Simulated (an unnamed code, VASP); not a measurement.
## Sn2Pt: VASP beside the unnamed code

One calculation is typed for both programs; each brings its own data sets and cutoff. How far apart do they land? The cell comes out of the VASP series on this material, whose earlier steps may have relaxed, scaled or displaced it; both programs get it as it stands.

Calculated with the unnamed code; plane waves, with VASP 6.6.1 beside it; relaxation of cell and atoms at LDA.

## 1. The structure

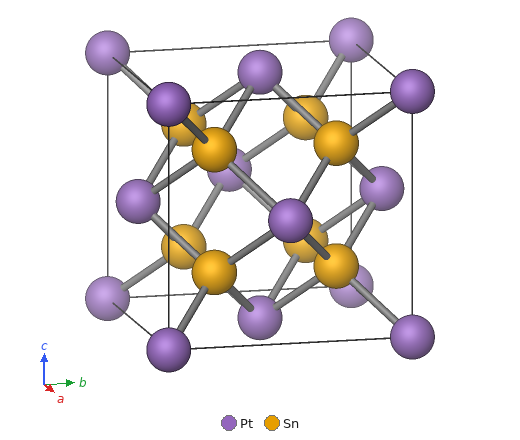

The cell as given, slightly off an axis (platinum purple, tin orange). This picture shows the conventional cell, with its axes. Some periodic images of atoms are drawn too.

## 2. VASP: relaxation of cell and atoms, LDA

The relaxed volume is the usual yardstick between codes: its relative difference is about their pressure difference at one cell divided by the bulk modulus.

Lines of VASP's logs that name or quote its potential files are left out.

The input, INCAR:

```
SYSTEM = Sn2Pt
PREC = Accurate
ENCUT = 450
EDIFF = 1E-06
NELM = 100
ISMEAR = 1
SIGMA = 0.15
LREAL = .FALSE.
ALGO = Normal
GGA = CA
NBANDS = 25
LASPH = .TRUE.
LORBIT = 11
LWAVE = .FALSE.
LCHARG = .FALSE.
KPAR = 4
IBRION = 2
NSW = 50
ISIF = 3
EDIFFG = -0.006
```

The input, POSCAR:

```
Sn2Pt
1.0
    0.0000000000      3.2078665877      3.2078665877
    3.2078665877      0.0000000000      3.2078665877
    3.2078665877      3.2078665877      0.0000000000
Pt Sn
1 2
Direct
    0.0000000000      0.0000000000      0.0000000000
    0.7500000000      0.7500000000      0.7500000000
    0.2500000000      0.2500000000      0.2500000000
```

The input, KPOINTS:

```
Automatic mesh
0
Gamma
10 10 10
0 0 0
```

The projector-augmented-wave data sets are Pt and Sn_d (LDA family, release 64).

Launch:

```sh
> mpirun -np 4 vasp_std
```

Numbers of over 12 decimals in the logs are rounded to 6 here.

What it wrote:

```text
[banner, memory and clock lines left out]
running    4 mpi-ranks, on    1 nodes
 distrk:  each k-point on    1 cores,    4 groups
 distr:  one band on    1 cores,    1 groups

 POSCAR found type information on POSCAR PtSn
 POSCAR found :  2 types and       3 ions
 LDA part: xc-table for (Slater(with rela. corr.)+CA(PZ))
 , standard interpolation
 POSCAR, INCAR and KPOINTS ok, starting setup
 FFT: planning ... GRIDC
 FFT: planning ... GRID_SOFT
 FFT: planning ... GRID
 WAVECAR not read
 entering main loop
       N       E                     dE             d eps       ncg     rms          rms(c)
DAV:   1     0.328404309429E+03    0.32840E+03   -0.17714E+04  2392   0.213E+03
DAV:   2     0.177755039203E+02   -0.31063E+03   -0.30222E+03  2454   0.494E+02
DAV:   3    -0.172979626881E+02   -0.35073E+02   -0.34675E+02  2863   0.154E+02
DAV:   4    -0.183535137964E+02   -0.10556E+01   -0.10533E+01  2725   0.293E+01
DAV:   5    -0.183876670319E+02   -0.34153E-01   -0.34151E-01  3335   0.509E+00    0.825E+00
DAV:   6    -0.180280636486E+02    0.35960E+00   -0.14065E+00  2484   0.767E+00    0.380E+00
DAV:   7    -0.179273039494E+02    0.10076E+00   -0.19135E-01  3110   0.415E+00    0.236E+00
DAV:   8    -0.178916456530E+02    0.35658E-01   -0.70467E-02  2746   0.190E+00    0.268E-01
DAV:   9    -0.178910481954E+02    0.59746E-03   -0.47054E-03  2973   0.777E-01    0.174E-01
DAV:  10    -0.178910285494E+02    0.19646E-04   -0.71863E-04  2886   0.280E-01    0.313E-02
DAV:  11    -0.178910272369E+02    0.13126E-05   -0.45750E-05  2556   0.643E-02    0.888E-03
DAV:  12    -0.178910272824E+02   -0.45502E-07   -0.74167E-06  2800   0.311E-02
   1 F= -.17891027E+02 E0= -.17890923E+02  d E =-.178910E+02
 curvature:   0.00 expect dE= 0.000E+00 dE for cont linesearch  0.000E+00
 trial: gam= 0.00000 g(F)=  0.539E-47 g(S)=  0.369E-04 ort = 0.000E+00 (trialstep = 0.100E+01)
 search vector abs. value=  0.369E-04
 bond charge predicted
       N       E                     dE             d eps       ncg     rms          rms(c)
DAV:   1    -0.178917879358E+02   -0.76070E-03   -0.15612E-02  2766   0.173E+00    0.166E-01
DAV:   2    -0.178911283831E+02    0.65955E-03   -0.20941E-03  2611   0.495E-01    0.678E-02
DAV:   3    -0.178910246637E+02    0.10372E-03   -0.21845E-04  3062   0.197E-01    0.307E-02
DAV:   4    -0.178909960648E+02    0.28599E-04   -0.76471E-05  3136   0.118E-01    0.567E-03
DAV:   5    -0.178909942690E+02    0.17959E-05   -0.56186E-06  2472   0.261E-02    0.305E-03
DAV:   6    -0.178909940460E+02    0.22298E-06   -0.31391E-07  1232   0.490E-03
   2 F= -.17890994E+02 E0= -.17890870E+02  d E =0.332364E-04
 trial-energy change:    0.000033  1 .order    0.000019   -0.000037    0.000074
 step:   0.2042(harm=  0.3323)  dis= 0.00000  next Energy=   -17.891031 (dE=-0.365E-05)
 bond charge predicted
       N       E                     dE             d eps       ncg     rms          rms(c)
DAV:   1    -0.178915292545E+02   -0.53499E-03   -0.98954E-03  2770   0.138E+00    0.131E-01
DAV:   2    -0.178911128136E+02    0.41644E-03   -0.13077E-03  2606   0.393E-01    0.541E-02
DAV:   3    -0.178910471260E+02    0.65688E-04   -0.13690E-04  3058   0.157E-01    0.246E-02
DAV:   4    -0.178910288207E+02    0.18305E-04   -0.48112E-05  3133   0.933E-02    0.457E-03
DAV:   5    -0.178910276294E+02    0.11913E-05   -0.33579E-06  2072   0.207E-02    0.241E-03
DAV:   6    -0.178910274907E+02    0.13865E-06   -0.29149E-07  1215   0.520E-03
   3 F= -.17891027E+02 E0= -.17890919E+02  d E =-.208339E-06
 curvature:  -0.16 expect dE=-0.846E-07 dE for cont linesearch -0.846E-07
 trial: gam= 0.00000 g(F)=  0.129E-47 g(S)=  0.529E-06 ort =-0.442E-05 (trialstep = 0.841E+00)
 search vector abs. value=  0.529E-06
 reached required accuracy - stopping structural energy minimisation
```

Hardware: 4 MPI ranks of Intel Xeon Platinum 8488C (Sapphire Rapids), shared host.

From OUTCAR (step 2):

```text
ion  position               nearest neighbor table
   1  0.000  0.000  0.000-   2 2.78   2 2.78   2 2.78   2 2.78   3 2.78   3 2.78   3 2.78   3 2.78

  LATTYP: Found a face centered cubic cell.
 ALAT       =     6.4157331754

 Subroutine GETGRP returns: Found 48 space group operations
 (whereof 48 operations were pure point group operations)

The static configuration has the point symmetry O_h .

 Found     47 irreducible k-points:

   k-points           NKPTS =     47   k-points in BZ     NKDIM =     47   number of bands    NBANDS=     25

   dimension x,y,z NGX =    32 NGY =   32 NGZ =   32
   dimension x,y,z NGXF=    64 NGYF=   64 NGZF=   64

   ENCUT  =  450.0 eV  33.07 Ry    5.75 a.u.   7.85  7.85  7.85*2*pi/ulx,y,z

   NELECT =      38.0000    total number of electrons

 k-points in reciprocal lattice and weights: Automatic mesh
   0.00000000  0.00000000  0.00000000       0.001
   0.10000000  0.00000000  0.00000000       0.008
   0.20000000  0.00000000  0.00000000       0.008
   0.30000000  0.00000000  0.00000000       0.008
   0.40000000  0.00000000  0.00000000       0.008
   0.50000000  0.00000000  0.00000000       0.004
   0.10000000  0.10000000  0.00000000       0.006
   0.20000000  0.10000000  0.00000000       0.024
   0.30000000  0.10000000  0.00000000       0.024
[...]
-0.30000000  0.40000000  0.20000000       0.024
  -0.30000000  0.50000000  0.20000000       0.012

 average (electrostatic) potential at core
       1 -65.2047       2 -97.5634       3 -97.5634

 E-fermi :   9.4526

 k-point     1 :       0.0000    0.0000    0.0000
  band No.  band energies     occupation
    ...
     13       4.0917      2.00000
     14       4.0917      2.00000
     15       5.8024      2.00000
     16       5.8024      2.00000
     17       6.4488      2.00000
     18      11.8635     -0.00000
     19      11.8635     -0.00000
     20      11.8635     -0.00000
     21      12.1889     -0.00000
     22      12.1889     -0.00000
    ...

 k-point     2 :       0.1000    0.0000    0.0000
  band No.  band energies     occupation
    ...
     13       4.1443      2.00000
     14       4.1443      2.00000
     15       5.7740      2.00000
     16       5.7740      2.00000
     17       6.8420      2.00000
     18      10.2757     -0.00000
     19      11.2187     -0.00000
     20      11.2187     -0.00000
     21      12.4566      0.00000
     22      12.4966      0.00000
    ...

 k-point     3 :       0.2000    0.0000    0.0000
  band No.  band energies     occupation
    ...
     14       4.2822      2.00000
     15       5.7182      2.00000
     16       5.7182      2.00000
     17       7.2939      2.00000
     18       8.8949      2.00000
     19      10.3877     -0.00000
     20      10.3877     -0.00000
     21      11.9379     -0.00000
     22      12.4806      0.00000
     23      12.4806      0.00000
    ...

  Total        0.0033109      0.0033109      0.0033109      0.0000000      0.0000000     -0.0000000
  in kB        0.0803700      0.0803700      0.0803700      0.0000000      0.0000000     -0.0000000
  external PRESSURE =       0.0803700 kB  Pullay stress =       0.0000000 kB

  energy-cutoff  :      450.00
  volume of cell :       66.00
      direct lattice vectors                 reciprocal lattice vectors
    -0.000000000  3.207575156  3.207575156    -0.155880993  0.155880993  0.155880993
     3.207575156  0.000000000  3.207575156     0.155880993 -0.155880993  0.155880993
     3.207575156  3.207575156  0.000000000     0.155880993  0.155880993 -0.155880993

 POSITION                                       TOTAL-FORCE (eV/Angst)
 -----------------------------------------------------------------------------------
     -0.00000      0.00000      0.00000        -0.000000      0.000000      0.000000
      4.81136      4.81136      4.81136         0.000000      0.000000     -0.000000
      1.60379      1.60379      1.60379        -0.000000     -0.000000     -0.000000
 -----------------------------------------------------------------------------------
    total drift:                               -0.000000     -0.000000      0.000000

  FREE ENERGIE OF THE ION-ELECTRON SYSTEM (eV)
  ---------------------------------------------------
  free  energy   TOTEN  =       -17.8910274907 eV

  energy  without entropy=      -17.8907010021  energy(sigma->0) =      -17.89091866

 reached required accuracy - stopping structural energy minimisation

 total charge
# of ion       s       p       d       tot
------------------------------------------
    1        0.700   0.611   8.160   9.472
    2        1.189   1.095  10.037  12.322
    3        1.189   1.095  10.037  12.322
--------------------------------------------------
tot          3.079   2.802  28.235  34.115

[... 3 further parts left out ...]
```

## 3. The unnamed code: relaxation of cell and atoms, LDA

The unnamed code runs on its default PAW (the set named soft_2) files.

The same cell, functional (in two slightly different forms), mesh and smearing now go to the unnamed code, which takes its cutoff from its data sets.

The input, input.yaml:

```yaml
crystal:
  lattice:
    - [0.0, 3.2078665877, 3.2078665877]
    - [3.2078665877, 0.0, 3.2078665877]
    - [3.2078665877, 3.2078665877, 0.0]
  atoms:
    - { symbol: Pt, position: [0.0, 0.0, 0.0] }
    - { symbol: Sn, position: [0.75, 0.75, 0.75] }
    - { symbol: Sn, position: [0.25, 0.25, 0.25] }
hamiltonian:
  xc: lda
  pseudopotentials: { kind: paw }
kpoints:
  mp_grid: { grid: [10, 10, 10] }
scf:
  occupations: { method: methfessel_paxton, width: 0.15 }
relax:
  f_tol: 0.01
  max_steps: 60
  cell: { stress_tol: 0.05 }
output:
  forces: true
  stress: true
```

Launch:

```sh
> dft run input.yaml --threads 4 --pin off --max-ram 9216MiB --backend cpu --events-out ev --progress --plain --runs-dir out
```

What it wrote:

```text
Engine: dft, aarch64-unknown-linux-gnu
Pseudopotentials: kind: paw
Pseudopotential: Pt, paw, valence charge 18, recommended cutoff 420 eV (normal), Pt.paw
Pseudopotential: Sn, paw, valence charge 14, recommended cutoff 420 eV (normal), Sn.paw
Functional definition: SPW92
  exchange = slater_x
  correlation = pw_c
Crystal: 3 atoms, lattice volume = 66.021 Å³
Basis set: ecut = 420 eV, 1243 PW (Γ)
Bands: 28, of which v1, the nominal top of the filled ones, is band 23 counted from 1 (22 counted from 0)
Symmetry: 48 space group operations
Space group: Fm-3m (ITA 225), of the structure as read, at distance tolerance 4.0e-5 Å
k-points: 47 of 1000
Non-local potential: Pt, projectors of the file, l = 0: 3, l = 1: 2, l = 2: 2, l = 3: 1
Non-local potential: Sn, projectors of the file, l = 0: 2, l = 1: 2, l = 2: 2, l = 3: 2
PAW form: soft (Blöchl's): semilocal exchange-correlation on the pseudo side does not see the compensation charge
PAW frozen core: Pt, regenerated for the run's functional, and the local potential with it (the file was generated under x = pbe(κ = 0.804, μ = 0.219515), c = pbe(β = 0.066725))
PAW frozen core: Sn, regenerated for the run's functional, and the local potential with it (the file was generated under x = pbe(κ = 0.804, μ = 0.219515), c = pbe(β = 0.066725))
PAW one-centre angular grid: Pt, 590 points (default); XC on 64 Gauss nodes
PAW one-centre angular grid: Sn, 590 points (default); XC on 64 Gauss nodes
Initial density: superposition of atomic densities (neutral atoms: chi_scale 0, normalization atom), corrected by the library's trained network
Initial wavefunctions: pseudopotential atomic-orbital guess
Functional: x = slater, c = lda
SCF iter   1: F=—  HF=-24005.466879 eV  |F-HF|=—  |Δ(HF+E_count)|=         —  Δρ=7.49e-3  dr2=2.26e-2  ethr=1.77e-3  ⟨swp⟩=6.0  Hψ=5486  notcnv=0
preconditioner: auto → none  [insulator: Δε(μ)=0.117 eV  Ē_g=17.056 eV  σ=0.150 eV  W_gap=0.58  n_scr=14 (ndim 8)  ℏωp=28.2 eV  f_vac=0.043  D(μ)=0.88/eV (n_scr^D=0)  ε∞_Penn≈3.7]
SCF iter   2: F=—  HF=-24005.462678 eV  |F-HF|=—  |Δ(HF+E_count)|=   4.20e-3  S|Δr|=    0.00e0  Δρ=4.36e-3  dr2=1.75e-2  ethr=4.92e-5  ⟨swp⟩=2.1  Hψ=2584  notcnv=0
SCF iter   3: F=—  HF=-24005.459937 eV  |F-HF|=—  |Δ(HF+E_count)|=   2.74e-3  S|Δr|=    0.00e0  Δρ=2.43e-3  dr2=4.02e-3  ethr=3.79e-5  ⟨swp⟩=2.0  Hψ=1648  notcnv=0
SCF iter   4: F=—  HF=-24005.459321 eV  |F-HF|=—  |Δ(HF+E_count)|=   6.16e-4  S|Δr|=    0.00e0  Δρ=1.08e-3  dr2=6.45e-4  ethr=8.74e-6  ⟨swp⟩=1.7  Hψ=1346  notcnv=0
SCF iter   5: F=—  HF=-24005.459215 eV  |F-HF|=—  |Δ(HF+E_count)|=   1.05e-4  S|Δr|=    0.00e0  Δρ=2.03e-4  dr2=2.08e-5  ethr=1.40e-6  ⟨swp⟩=2.1  Hψ=1470  notcnv=0
SCF iter   6: F=—  HF=-24005.459218 eV  |F-HF|=—  |Δ(HF+E_count)|=   2.23e-6  S|Δr|=    0.00e0  Δρ=1.80e-5  dr2=1.32e-7  ethr=4.52e-8  ⟨swp⟩=2.1  Hψ=1593  notcnv=0
SCF iter   7: F=-24005.459218 eV  HF=-24005.459218 eV  |F-HF|=1.96e-9  |Δ(HF+E_count)|=   3.17e-8  S|Δr|=    0.00e0  Δρ=1.80e-6  dr2=2.65e-9  ethr=2.17e-10  ⟨swp⟩=4.3  Hψ=4194  notcnv=0
SCF 1 converged in 7 iterations: F = -24005.459218 eV  dr2 = 2.65e-9
  greatest PAW one-centre occupation: 1.000 electrons in one spin orbital (limit 2), on the Pt atom at site 0 (counted from 0), in its partial waves of l = 0
relax step   1: F+E_penalty+E_count = -24005.45921776 eV  Δ(F+E_penalty+E_count) = +0.000e0 eV  max|allowed force component| = 1.850e-17 eV/Å  Δτ_max = 0.0000 Å  P = -0.344 GPa  Ω = 66.021 Å³  (7 SCF iters, dr2 threshold 1.00e-7 eV, accepted)
[...]
relax step   2: F+E_penalty+E_count = -24005.45901225 eV  Δ(F+E_penalty+E_count) = +2.055e-4 eV  max|allowed force component| = 8.943e-17 eV/Å  Δτ_max = 0.0000 Å  P = +0.600 GPa  Ω = 65.487 Å³  energy of the carried Pulay correction = +2.088e-4 eV  (5 SCF iters, dr2 threshold 2.96e-7 eV, rejected (line search))
[...]
relax step   3: F+E_penalty+E_count = -24005.45950599 eV  Δ(F+E_penalty+E_count) = -2.882e-4 eV  max|allowed force component| = 1.511e-16 eV/Å  Δτ_max = 0.0000 Å  P = -0.003 GPa  Ω = 65.825 Å³  energy of the carried Pulay correction = +7.628e-5 eV  (7 SCF iters, accepted)
[...]
relax step   4: F+E_penalty+E_count = -24005.45941623 eV  Δ(F+E_penalty+E_count) = +8.976e-5 eV  max|allowed force component| = 9.098e-17 eV/Å  Δτ_max = 0.0000 Å  P = -0.003 GPa  Ω = 65.825 Å³  stress off target by 2.57e-3 GPa  SCF on the basis re-selected at this cell (its energy is not comparable with the rows above)  (4 SCF iters)
basis re-selected at this cell: Δ(F+E_penalty+E_count) = +8.976e-5 eV, ΔP = +0.000 GPa vs the last step (what re-selecting the basis moved, of the pressure what is left beyond the Pulay correction that the steps carried, after the strain that the cell walked since its last selection, with what the two solves' SCF thresholds leave and, on support functions, any second-order correction that the steps lacked; it is no m [...]
SCF converged after 4 iterations
Stability not checked: this state was not tested for a lower state beside it, because cold or Methfessel-Paxton smearing, or corrected tetrahedra, fill the levels in a way that the test cannot read (fill_not_monotonic; see scf.lower_state_search)
Free energy (F): -24005.459416 eV
Harris-Foulkes:  -24005.459416 eV  (|F-HF|=1.46e-11)
Internal energy: -24005.459081 eV  (E = F + TS)
E sigma→0 (E₀):  -24005.459332 eV
Entropy (-TS):   -0.000335 eV (-0.112 meV/atom)
Fermi energy:    14.422305 eV
--- Per-component energies (eV) ---
  E_band       = -372.942867
  E_kinetic    = 1019.377475
  E_local      = -3791.369909  (includes V_loc(G=0)·N_el)
  E_nonlocal   = 151.167508
  E_hartree    = 1880.712887
  E_xc         = -1020.310054
  E_vxc        = -502.674964  (∫ρ·V_xc dr)
  E_paw        = -17170.859091  (= ΣΔE_a)
  E_vpaw       = -1010.868974  (= ΣTr[D̂ρ^β])
  E_aug_tail   = 0.000162  (compensation charges beyond the density's cutoff)
  E_ewald      = -5075.491725
  E_core_change = 1.313666  (= ΣΔE_core)
  E_smearing   = -0.000335  (= −TS)
  E_closure    = 0.000000  (closes the sum)
  Σ components = -24005.459416   (vs F -24005.459416, Δ=0.00e0)
--- Forces (eV/Å), atoms counted from 1 ---
  atom   1  Pt     0.00000000    -0.00000000     0.00000000
  atom   2  Sn     0.00000000    -0.00000000    -0.00000000
  atom   3  Sn    -0.00000000     0.00000000     0.00000000
  max |Σ_I F_I| component: 3.70e-17 eV/Å
--- Stress (GPa, compression-positive) ---
       -0.002569       0.000000       0.000000
        0.000000      -0.002569      -0.000000
        0.000000      -0.000000      -0.002569
  P = ⅓ Tr σ = -0.0026 GPa (-0.026 kbar)
--- Relaxed structure (3 steps of the walk, 2 accepted, 1 SCFs on fresh bases) ---
  F+E_penalty+E_count = -24005.45941623 eV   max|allowed force component| = 9.098e-17 eV/Å   (the final SCF, on the basis selected at the relaxed cell)
  cell:  # Å, volume = 65.8253 Å³
    - [0, 3.204702, 3.204702]
    - [3.204702, 0, 3.204702]
    - [3.204702, 3.204702, 0]
  atoms:
    - { symbol: Pt, position: [0, 0, 0] }
    - { symbol: Sn, position: [0.750000, 0.750000, 0.750000] }
    - { symbol: Sn, position: [0.25, 0.25, 0.25] }
```

The job ended after 4.6 s (4 threads of Arm Neoverse V2, shared host; peak memory 0.4 GiB).

## 4. Comparison

Known differences besides the PAW data sets themselves: the two LDA forms differ slightly; both relaxations stop at a tolerance, which leaves soft axes loose, and VASP keeps its plane-wave basis; the data sets hold 46 valence electrons in the unnamed code (default PAW (the set named soft_2) files) and 38 in VASP; the cutoff is 420 eV in the unnamed code and 450 eV in VASP; the unnamed code makes its cores anew for this functional, VASP keeps those of its LDA data sets; the unnamed code adds a Pulay correction to the stress that steers its cell, VASP none. Total energies have different zeros and are not compared.

Both answers:

```csv
quantity,unnamed code,VASP,difference
volume (Å³),65.83,66.00,-0.27 %
"edge a after relaxation, in the typed setting (Å)",4.532,4.536,-0.09 %
```

The walks stopped with 0.00 GPa left in the unnamed code and 0.01 GPa in VASP; each walk ends within a tolerance, so the volume difference is uncertain by about these residues over the bulk modulus, most in soft cells.

## 5. Results

| Property | Result |
| --- | --- |
| difference in volume (relaxation of cell and atoms, LDA) | -0.27 % |

What this shows: The difference in volume is -0.27 % (relaxation of cell and atoms, LDA), within the 1.2 % picked in this series as the mark of a large difference, as far as the stopping tolerances let one tell. Differences of this kind measure data sets and numerical settings, not the functional's error against experiment.

[Lines on the potential files, build, host, timing and source positions are cut from VASP's logs without a mark.]

[Logs are printed without paths, hosts, clocks, repeated set-up lines and the standing remarks that a program may print on its own settings, such as how far it seeks lower states.]

[Hosts, paths, dates, database ids (printed as entryN), source tags and the programs' standing remarks are cut or masked in the printed files.]
